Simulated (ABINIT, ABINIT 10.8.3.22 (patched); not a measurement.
# How slowly RPA converges: NaCl (Fm-3m)

Aim: the RPA correlation energy of NaCl (Fm-3m) as bands and response cutoff rise.

Main program and level: ABINIT 10.8.3.22 (patched build); PBE and many-body steps on it, plane waves.

The database entry behind the starting cell differs from later determinations by our own check (an axis about 0.4 % short against later determinations), so it need not match the best structure at ambient conditions.

## (1) The starting structure

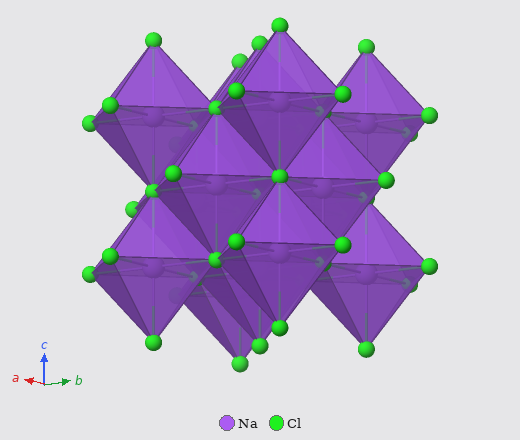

Start, viewed from a free direction; sodium purple, chlorine green. This picture shows the conventional cell, with its axes. Some periodic images of atoms are drawn too.

The cell and positions come from the Crystallography Open Database and are kept as given unless a step says otherwise.

## (2) Empty states on the mesh, 4×4×4 mesh, 154 bands

This step: ABINIT 10.8.3.22 (patched build); DFT, PBE, plane waves, norm-conserving pseudopotentials.

The sums over transitions need many empty states on a uniform mesh; this step solves for them.

run.abi reads:

```
acell 3*1.0 Angstrom
rprim 
  0.000000000000 2.810000000000 2.810000000000
  2.810000000000 0.000000000000 2.810000000000
  2.810000000000 2.810000000000 0.000000000000
ntypat 2
znucl 11 17
natom 2
typat 1 2
xred 
  0.000000000000 0.000000000000 0.000000000000
  0.500000000000 0.500000000000 0.500000000000
pp_dirpath "pseudos"
pseudos "Na.upf, Cl.upf"
ecut 38
ngkpt 4 4 4
nshiftk 1
shiftk 0 0 0
kptopt 1
chksymbreak 0
iscf -2
irdden 1
istwfk *1
nband 154
nbdbuf 14
tolwfr 1e-09
nstep 60
prtvol 0
indata_prefix "in"
outdata_prefix "out"
tmpdata_prefix "tmp"
```

Command:

```console
abinit run.abi > log
```

Numbers of over 12 decimals in the logs are rounded to 6 here.

The program printed:

```text
.Version 10.8.3.22 of ABINIT. v10.8.2 released Aug 2026.

 Symmetries : space group Fm -3 m (#225); Bravais cF (face-center cubic)
[... echo of the input left out ...]
== DATASET  1 ==================================================================
-   mpi_nproc: 1, omp_nthreads: -1 (-1 if OMP is not activated)

--- !DatasetInfo
iteration_state: {dtset: 1, }
dimensions: {natom: 2, nkpt: 8, mband: 154, nsppol: 1, nspinor: 1, nspden: 1, mpw: 3383, }
cutoff_energies: {ecut:  38.0, pawecutdg:  -1.0, }
electrons: {nelect:   1.60000000E+01, charge:   0.00000000E+00, occopt:   1.00000000E+00, tsmear:   1.00000000E-02, }

 Real(R)+Recip(G) space primitive vectors, cartesian coordinates (Bohr,Bohr^-1):
 R(1)=  0.0000000  5.3101304  5.3101304  G(1)= -0.0941596  0.0941596  0.0941596
 R(2)=  5.3101304  0.0000000  5.3101304  G(2)=  0.0941596 -0.0941596  0.0941596
 R(3)=  5.3101304  5.3101304  0.0000000  G(3)=  0.0941596  0.0941596 -0.0941596
 Unit cell volume ucvol=  2.9946465E+02 bohr^3
 Angles (23,13,12)=  6.00000000E+01  6.00000000E+01  6.00000000E+01 degrees

 getcut: wavevector=  0.0000  0.0000  0.0000  ngfft=  45  45  45
         ecut(hartree)=     38.000   => boxcut(ratio)=   2.11142

--- Pseudopotential description ------------------------------------------------
- Na Generated using ONCVPSP code by D. R. Hamann
- 11.00000   9.00000  171031                  znucl, zion, pspdat
12 -101130 1 -1 1992                          pspcod,pspxc,lmax,lloc,mmax
     nproj     2     2     0
  pspatm : epsatm=    9.36084378
         --- l  ekb(1:nproj) -->
             0    2.667291   -0.676599
             1   -6.743718   -2.407365
 pspatm: atomic psp has been read  and splines computed

- Cl Generated using ONCVPSP code by D. R. Hamann
- 17.00000   7.00000  171031                  znucl, zion, pspdat
12 -101130 2 -1 1028                          pspcod,pspxc,lmax,lloc,mmax
     nproj     2     2     2
  pspatm : epsatm=    9.12776517
         --- l  ekb(1:nproj) -->
             0    8.139296    0.698720
[...]
pspatm: atomic psp has been read  and splines computed

--------------------------------------------------------------------------------

================================================================================
 prteigrs : about to open file out_EIG
 Non-SCF case, kpt    1 (  0.00000  0.00000  0.00000), residuals and eigenvalues=
  9.25E-11  1.24E-10  3.70E-10  5.03E-10  5.35E-10  4.71E-11  8.43E-11  1.21E-10
  6.15E-11  4.07E-11  4.21E-11  9.94E-10  4.95E-11  6.17E-11  2.14E-11  1.13E-10
  9.63E-11  7.78E-10  4.86E-11  5.20E-11  9.37E-11  2.12E-10  7.45E-11  6.96E-11
[...]
1.04E-03  1.59E-03
 -1.8170E+00 -7.8519E-01 -7.8519E-01 -7.8519E-01 -4.8579E-01 -1.9794E-02
 -1.9794E-02 -1.9794E-02  1.6946E-01  3.8673E-01  3.8673E-01  3.8673E-01
  4.6359E-01  4.6359E-01  5.2942E-01  6.1328E-01  6.1328E-01  6.1328E-01
[...]
4.0330E+00  4.0330E+00  4.0407E+00  4.0407E+00  4.2115E+00  4.2115E+00
  4.2115E+00  4.2881E+00  4.2881E+00  4.2881E+00  4.4177E+00  4.4248E+00
  4.4901E+00  4.4919E+00  4.4983E+00  4.5119E+00
 prteigrs : prtvol=0 or 1, do not print more k-points.

--- !ResultsGS
iteration_state: {dtset: 1, }
comment   : Summary of ground state results
lattice_vectors:
- [  0.0000000,   5.3101304,   5.3101304, ]
- [  5.3101304,   0.0000000,   5.3101304, ]
- [  5.3101304,   5.3101304,   0.0000000, ]
lattice_lengths: [   7.50966,    7.50966,    7.50966, ]
lattice_angles: [ 60.000,  60.000,  60.000, ] # degrees, (23, 13, 12)
lattice_volume:   2.9946465E+02
convergence: {deltae:  0.000E+00, res2:  0.000E+00, residm:  9.985E-10, diffor:  0.000E+00, }
etotal    :  -6.22461254E+01
entropy   :   0.00000000E+00
fermie    :  -1.97941144E-02
cartesian_stress_tensor: null
pressure_GPa: null
xred      :
- [  0.0000E+00,   0.0000E+00,   0.0000E+00, Na]
- [  5.0000E-01,   5.0000E-01,   5.0000E-01, Cl]
cartesian_forces: null
force_length_stats: {min: null, max: null, mean: null, }

 Integrated electronic density in atomic spheres:
 ------------------------------------------------
 Atom  Sphere_radius  Integrated_density
[...]
================================================================================

 ----iterations are completed or convergence reached----

 Mean square residual over all n,k,spin=   29.589E-11; max=  99.853E-11
 reduced coordinates (array xred) for    2 atoms
       0.000000000000      0.000000000000      0.000000000000
       0.500000000000      0.500000000000      0.500000000000

 cartesian coordinates (angstrom) at end:
    1      0.000000     0.000000     0.000000
    2      2.810000     2.810000     2.810000
 length scales=  1.889726125908  1.889726125908  1.889726125908 bohr
              =  1.000000000000  1.000000000000  1.000000000000 angstroms
 prteigrs : about to open file out_EIG
 Eigenvalues (hartree) for nkpt=   8  k points:
 kpt#   1, nband=154, wtk=  0.01563, kpt=  0.0000  0.0000  0.0000 (reduced coord)
[...]
4.03254    4.03297    4.03297    4.03297    4.04070    4.04070    4.21146    4.21146
   4.21146    4.28812    4.28812    4.28812    4.41772    4.42483    4.49010    4.49185
   4.49835    4.51186
 prteigrs : prtvol=0 or 1, do not print more k-points.

== END DATASET(S) ==============================================================
================================================================================

 -outvars: echo values of variables after computation  --------
            nband         154
             nkpt           8
          spgroup         225
 [... the other variables as echoed above ...]

 Calculation completed.
```

Run time: 1.9 min. Hardware: 1 MPI rank of Arm Neoverse V1, shared host; peak memory 0.13 GiB.

Numbers from this step:

```
gap                                                           : 5.150 eV
k of the valence top                                          : 0, 0, 0
k of the conduction bottom                                    : 0, 0, 0
least direct gap                                              : 5.150 eV
k points computed                                             : 8
lowest point of the top converged band, above the valence top : 110.2812 eV
```

On this mesh the gap is 5.150 eV.

The density comes from a self-consistent run that is not shown.

## (3) RPA energy: 4×4×4 mesh, 29 bands, screening to 43.5 eV

The RPA dielectric matrix is built and inverted for each q.

This step: RPA screening on PBE, plane waves, norm-conserving pseudopotentials.

Changes to run.abi since step 2:

```diff
@@ -20,10 +20,15 @@
 chksymbreak 0
-iscf -2
-irdden 1
 istwfk *1
-nband 154
-nbdbuf 14
-tolwfr 1e-09
-nstep 60
-prtvol 0
+occopt 1
+irdwfk 1
+optdriver 3
+nband 29
+ecuteps 1.6
+inclvkb 2
+awtr 1
+symchi 1
+gwcalctyp 1
+nfreqre 0
+nfreqim 8
+gwrpacorr 1
 indata_prefix "in"
```

Command:

```console
abinit run.abi > log
```

The program printed:

```text
.Version 10.8.3.22 of ABINIT. v10.8.2 released Aug 2026.

 Symmetries : space group Fm -3 m (#225); Bravais cF (face-center cubic)
[... echo of the input left out ...]
== DATASET  1 ==================================================================
-   mpi_nproc: 1, omp_nthreads: -1 (-1 if OMP is not activated)

--- !DatasetInfo
iteration_state: {dtset: 1, }
dimensions: {natom: 2, nkpt: 8, mband: 29, nsppol: 1, nspinor: 1, nspden: 1, mpw: 3383, }
cutoff_energies: {ecut:  38.0, pawecutdg:  -1.0, }
electrons: {nelect:   1.60000000E+01, charge:   0.00000000E+00, occopt:   1.00000000E+00, tsmear:   1.00000000E-02, }

 SCREENING: Calculation of the susceptibility and dielectric matrices

 Based on a program developped by R.W. Godby, V. Olevano, G. Onida, and L. Reining.
 Incorporated in ABINIT by V. Olevano, G.-M. Rignanese, and M. Torrent.
.Using double precision arithmetic ; gwpc =  8

[... cell and pseudopotentials left out ...]
--------------------------------------------------------------------------------

 ==== K-mesh for the wavefunctions ====
 Number of points in the irreducible wedge :     8
[... list of points left out ...]
 Together with 48 symmetry operations and time-reversal symmetry
 yields    64 points in the full Brillouin Zone.

 ==== Q-mesh for the screening function ====
 Number of points in the irreducible wedge :     8
[... list of points left out ...]
 Together with 48 symmetry operations and time-reversal symmetry
 yields    64 points in the full Brillouin Zone.

 setmesh: FFT mesh size selected  =    25x   25x   25
          total number of points  =        15625

 vcoul_init : cutoff-mode = AUXILIARY_FUNCTION
 q-points for optical limit:   1
     1)      0.000010    0.000020    0.000030

- screening: taking advantage of time-reversal symmetry
- Maximum band index for partially occupied states nbvw = 8
- Remaining bands to be divided among processors   nbcw = 21
- Number of bands treated by each node ~21

 Number of electrons calculated from density =   16.0000; Expected =   16.0000
 average of density, n =  0.053429
 r_s =    1.6471
 omega_plasma =   22.2968 [eV]

 calculating chi0 at frequencies [eV] :
  1    0.000000E+00    0.000000E+00
  2    0.000000E+00    1.343289E+03
  3    0.000000E+00    2.404413E+02
[...]
8    0.000000E+00    3.079585E+00
  9    0.000000E+00    5.512287E-01

--------------------------------------------------------------------------------
  q-point number  1        q = ( 0.000000, 0.000000, 0.000000) [r.l.u.]
--------------------------------------------------------------------------------
[... chi0 elements left out ...]
  [... further frequencies ...]

 For q-point:  0.000010 0.000020 0.000030
  dielectric constant =   2.3569
  dielectric constant without local fields =   2.7673

  Average fulfillment of the sum rule on Im[epsilon] for q-point    1 :     32.44  [%]
[... wings left out ...]
  q-point number  2        q = ( 0.250000, 0.000000, 0.000000) [r.l.u.]
--------------------------------------------------------------------------------
[... chi0 elements left out ...]
  [... further frequencies ...]

  Average fulfillment of the sum rule on Im[epsilon] for q-point    2 :     45.88  [%]

 [... 6 further q-points ...]
```

Elapsed: 8.5 s, on 1 MPI rank; peak memory 0.19 GiB.

Numbers from this step:

```yaml
eps_infinity_with_local_fields_on_this_mesh_along_the_program_s_q_direction: 2.357
the_same_without_local_fields: 2.767
plasma_frequency: 22.30 eV
plane_waves_in_the_screening_matrix: 27
rpa_correlation_energy: -4.690 eV
```

Local fields lower ε∞ by 15 %. On a Γ-centred mesh this coarse the value itself is usually too large, while a short band sum pulls it down.

## (4) RPA energy: 4×4×4 mesh, 54 bands, screening to 70.7 eV

Changes to run.abi since step 3:

```diff
@@ -24,4 +24,4 @@
 optdriver 3
-nband 29
-ecuteps 1.6
+nband 54
+ecuteps 2.6
 inclvkb 2
```

Command:

```console
abinit run.abi > log
```

The program printed:

```text
.Version 10.8.3.22 of ABINIT. v10.8.2 released Aug 2026.

 Symmetries : space group Fm -3 m (#225); Bravais cF (face-center cubic)
[... echo of the input left out ...]
== DATASET  1 ==================================================================
-   mpi_nproc: 1, omp_nthreads: -1 (-1 if OMP is not activated)

--- !DatasetInfo
iteration_state: {dtset: 1, }
dimensions: {natom: 2, nkpt: 8, mband: 54, nsppol: 1, nspinor: 1, nspden: 1, mpw: 3383, }
cutoff_energies: {ecut:  38.0, pawecutdg:  -1.0, }
electrons: {nelect:   1.60000000E+01, charge:   0.00000000E+00, occopt:   1.00000000E+00, tsmear:   1.00000000E-02, }

 SCREENING: Calculation of the susceptibility and dielectric matrices

 Based on a program developped by R.W. Godby, V. Olevano, G. Onida, and L. Reining.
 Incorporated in ABINIT by V. Olevano, G.-M. Rignanese, and M. Torrent.
.Using double precision arithmetic ; gwpc =  8

[... cell and pseudopotentials left out ...]
--------------------------------------------------------------------------------

 ==== K-mesh for the wavefunctions ====
 Number of points in the irreducible wedge :     8
[...]
- Number of bands treated by each node ~46

 Number of electrons calculated from density =   16.0000; Expected =   16.0000
 average of density, n =  0.053429
 r_s =    1.6471
 omega_plasma =   22.2968 [eV]

 calculating chi0 at frequencies [eV] :
  1    0.000000E+00    0.000000E+00
  2    0.000000E+00    1.343289E+03
  3    0.000000E+00    2.404413E+02
[...]
8    0.000000E+00    3.079585E+00
  9    0.000000E+00    5.512287E-01

--------------------------------------------------------------------------------
  q-point number  1        q = ( 0.000000, 0.000000, 0.000000) [r.l.u.]
--------------------------------------------------------------------------------
[... chi0 elements left out ...]
  [... further frequencies ...]

 For q-point:  0.000010 0.000020 0.000030
  dielectric constant =   2.3723
  dielectric constant without local fields =   2.7822

  Average fulfillment of the sum rule on Im[epsilon] for q-point    1 :     48.18  [%]
[... wings left out ...]
  q-point number  2        q = ( 0.250000, 0.000000, 0.000000) [r.l.u.]
--------------------------------------------------------------------------------
[... chi0 elements left out ...]
  [... further frequencies ...]

  Average fulfillment of the sum rule on Im[epsilon] for q-point    2 :     58.24  [%]

 [... 6 further q-points ...]
```

Wall time 19 s (1 MPI rank); peak memory 0.2 GiB.

This step gave:

```yaml
eps_infinity_with_local_fields_on_this_mesh_along_the_program_s_q_direction: 2.372
the_same_without_local_fields: 2.782
plasma_frequency: 22.30 eV
plane_waves_in_the_screening_matrix: 59
rpa_correlation_energy: -7.631 eV
```

## (5) RPA energy: 4×4×4 mesh, 94 bands, screening to 108.8 eV

Changes to run.abi since step 4:

```diff
@@ -24,4 +24,4 @@
 optdriver 3
-nband 54
-ecuteps 2.6
+nband 94
+ecuteps 4
 inclvkb 2
```

Command:

```console
abinit run.abi > log
```

The program printed:

```text
.Version 10.8.3.22 of ABINIT. v10.8.2 released Aug 2026.

 Symmetries : space group Fm -3 m (#225); Bravais cF (face-center cubic)
[... echo of the input left out ...]
== DATASET  1 ==================================================================
-   mpi_nproc: 1, omp_nthreads: -1 (-1 if OMP is not activated)

--- !DatasetInfo
iteration_state: {dtset: 1, }
dimensions: {natom: 2, nkpt: 8, mband: 94, nsppol: 1, nspinor: 1, nspden: 1, mpw: 3383, }
cutoff_energies: {ecut:  38.0, pawecutdg:  -1.0, }
[...]
[... chi0 elements left out ...]
  [... further frequencies ...]

 For q-point:  0.000010 0.000020 0.000030
  dielectric constant =   2.3754
  dielectric constant without local fields =   2.7890

  Average fulfillment of the sum rule on Im[epsilon] for q-point    1 :     61.57  [%]
[... wings left out ...]
  q-point number  2        q = ( 0.250000, 0.000000, 0.000000) [r.l.u.]
--------------------------------------------------------------------------------
[... chi0 elements left out ...]
  [... further frequencies ...]

  Average fulfillment of the sum rule on Im[epsilon] for q-point    2 :     69.50  [%]

 [... 6 further q-points ...]
```

Wall time 55 s (1 MPI rank); peak memory 0.34 GiB.

This step gave:

```yaml
eps_infinity_with_local_fields_on_this_mesh_along_the_program_s_q_direction: 2.375
the_same_without_local_fields: 2.789
plasma_frequency: 22.30 eV
plane_waves_in_the_screening_matrix: 113
rpa_correlation_energy: -10.17 eV
```

## (6) RPA energy: 4×4×4 mesh, 140 bands, screening to 144.2 eV

Changes to run.abi since step 5:

```diff
@@ -24,4 +24,4 @@
 optdriver 3
-nband 94
-ecuteps 4
+nband 140
+ecuteps 5.3
 inclvkb 2
```

Command:

```console
abinit run.abi > log
```

The program printed:

```text
.Version 10.8.3.22 of ABINIT. v10.8.2 released Aug 2026.

 Symmetries : space group Fm -3 m (#225); Bravais cF (face-center cubic)
[... echo of the input left out ...]
== DATASET  1 ==================================================================
-   mpi_nproc: 1, omp_nthreads: -1 (-1 if OMP is not activated)

--- !DatasetInfo
iteration_state: {dtset: 1, }
dimensions: {natom: 2, nkpt: 8, mband: 140, nsppol: 1, nspinor: 1, nspden: 1, mpw: 3383, }
cutoff_energies: {ecut:  38.0, pawecutdg:  -1.0, }
[...]
[... chi0 elements left out ...]
  [... further frequencies ...]

 For q-point:  0.000010 0.000020 0.000030
  dielectric constant =   2.3765
  dielectric constant without local fields =   2.7918

  Average fulfillment of the sum rule on Im[epsilon] for q-point    1 :     70.82  [%]
[... wings left out ...]
  q-point number  2        q = ( 0.250000, 0.000000, 0.000000) [r.l.u.]
--------------------------------------------------------------------------------
[... chi0 elements left out ...]
  [... further frequencies ...]

  Average fulfillment of the sum rule on Im[epsilon] for q-point    2 :     77.52  [%]

 [... 6 further q-points ...]
```

It took 2.4 min on 1 MPI rank; peak memory 0.6 GiB.

This step gave:

```
ε∞ with local fields, on this mesh, along the program's q direction : 2.377
the same without local fields                                       : 2.792
plasma frequency                                                    : 22.30 eV
plane waves in the screening matrix                                 : 169
RPA correlation energy                                              : -12.11 eV
```

## (7) RPA energy: 4×4×4 mesh, 54 bands, screening to 136.1 eV, 2 frequencies

Changes to run.abi since step 6:

```diff
@@ -24,4 +24,4 @@
 optdriver 3
-nband 140
-ecuteps 5.3
+nband 54
+ecuteps 5
 inclvkb 2
@@ -31,3 +31,3 @@
 nfreqre 0
-nfreqim 8
+nfreqim 2
 gwrpacorr 1
```

Command:

```console
abinit run.abi > log
```

The program printed:

```text
.Version 10.8.3.22 of ABINIT. v10.8.2 released Aug 2026.

 Symmetries : space group Fm -3 m (#225); Bravais cF (face-center cubic)
[... echo of the input left out ...]
== DATASET  1 ==================================================================
-   mpi_nproc: 1, omp_nthreads: -1 (-1 if OMP is not activated)

--- !DatasetInfo
iteration_state: {dtset: 1, }
dimensions: {natom: 2, nkpt: 8, mband: 54, nsppol: 1, nspinor: 1, nspden: 1, mpw: 3383, }
cutoff_energies: {ecut:  38.0, pawecutdg:  -1.0, }
[...]
[... chi0 elements left out ...]
  [... further frequencies ...]

 For q-point:  0.000010 0.000020 0.000030
  dielectric constant =   2.3684
  dielectric constant without local fields =   2.7822

  Average fulfillment of the sum rule on Im[epsilon] for q-point    1 :     45.95  [%]
[... wings left out ...]
  q-point number  2        q = ( 0.250000, 0.000000, 0.000000) [r.l.u.]
--------------------------------------------------------------------------------
[... chi0 elements left out ...]
  [... further frequencies ...]

  Average fulfillment of the sum rule on Im[epsilon] for q-point    2 :     57.30  [%]

 [... 6 further q-points ...]
```

The job ended after 34 s (1 MPI rank; peak memory 0.27 GiB).

This step gave:

| Property | Result |
| --- | --- |
| ε∞ with local fields, on this mesh, along the program's q direction | 2.368 |
| the same without local fields | 2.782 |
| plasma frequency | 22.30 eV |
| plane waves in the screening matrix | 169 |
| RPA correlation energy | -9.511 eV |

## (8) The rungs together

Times are wall times on 1 MPI rank of Arm Neoverse V1, shared host, good to a factor of about two.

```tsv
bands	cutoff (eV)	plane waves	frequencies	E_c (eV/atom)	time
29	43.5	27	8	-2.345	8.5 s
54	70.7	59	8	-3.815	19 s
94	108.8	113	8	-5.086	55 s
140	144.2	169	8	-6.055	2.4 min
54	136.1	169	2	-4.755	34 s
```

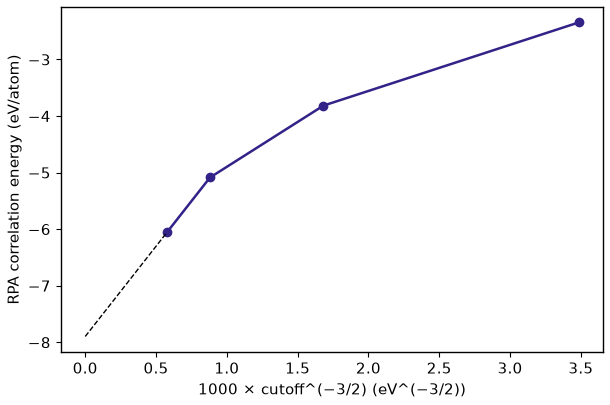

Correlation energy against the cutoff to the power −3/2; dashed, the line to the limit.

## (9) What came out

| Item | Value |
| --- | --- |
| 4×4×4 mesh, 29 bands, screening to 43.5 eV | -2.345 eV/atom |
| 4×4×4 mesh, 54 bands, screening to 70.7 eV | -3.815 eV/atom |
| 4×4×4 mesh, 94 bands, screening to 108.8 eV | -5.086 eV/atom |
| 4×4×4 mesh, 140 bands, screening to 144.2 eV | -6.055 eV/atom |
| limit by the two highest rungs | -7.90 eV/atom |

In words: Rows off the diagonal of bands and cutoff are checks and stay out of the ladder. The energy is still falling: −0.969 eV/atom over the last rung. A line in cutoff^(−3/2) puts the limit near -7.90 eV/atom, 30 % beyond the top rung; the pair below gives -6.48, so the estimate is rough. The value holds the valence electrons of these pseudopotentials alone, on one mesh; differences between structures converge far faster than the total.

[Paths, hosts, dates, memory and timing lines, banners, echoed tables and standing remarks are left out of the program output.]

[Logs are printed without paths, hosts, clocks, repeated set-up lines and the standing remarks that a program may print on its own settings, such as how far it seeks lower states.]

[Runs of the session that timed out or met a known fault of the program may be left out.]

[Hosts, paths, dates, database ids (printed as entryN), source tags and the programs' standing remarks are cut or masked in the printed files.]

[G0W0 gaps are taken among the corrected bands and points alone; a level outside them can change the order at an edge.]

[Where the unnamed code stands beside ABINIT at settings called matched, ABINIT's density can come from a denser mesh and the files from another edition; pairs whose starting gaps differed by over 0.03 eV were left out, so agreement reads better than it is.]
